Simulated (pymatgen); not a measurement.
# Replacing Fe by In in FeC₄PH₁₂Cl₄: what the powder lines tell

FeC₄PH₁₂Cl₄ in the hexagonal space group P6₃mc; a = 8.119 Å and c = 13.273 Å (computed by DFT). Kinematic patterns for neutrons of 2.52 Å, with 50 % of the Fe atoms replaced at random by In. Each pattern is scaled to its strongest line.

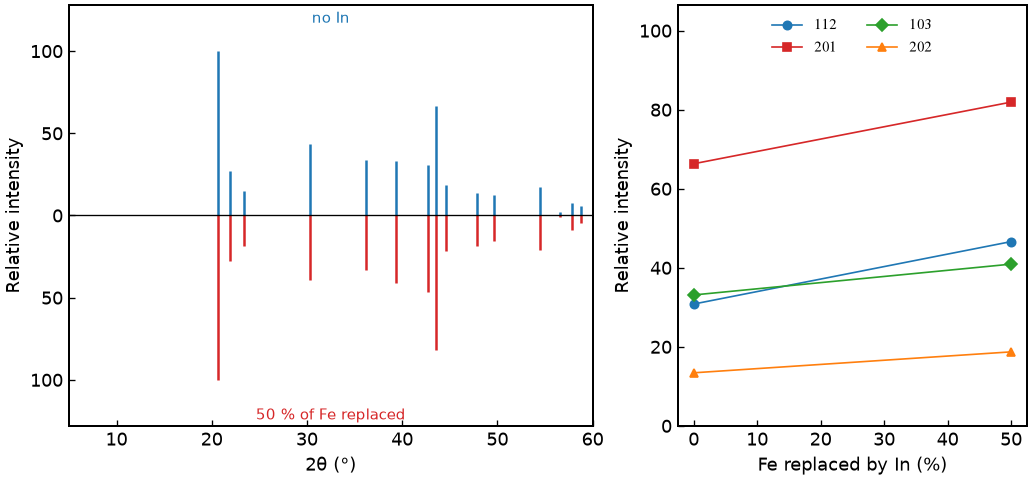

(112) at 42.67° changes most, from 31 % of the strongest line to 47 %. For neutrons Fe has a scattering length of 9.4 fm and In one of 4.1 fm, so the site's average goes to 6.8 fm. The cell was kept fixed, so the lines stay where they are; in a real solid solution the lattice constants would change too and shift them. The run says nothing on whether this crystal structure is the stable one.

Wall times of the underlying runs (pymatgen, neutron powder pattern, FePH12C4Cl4): 2 runs, 2.2 to 2.3 s each, on 1 thread of Arm Neoverse N1, shared host.
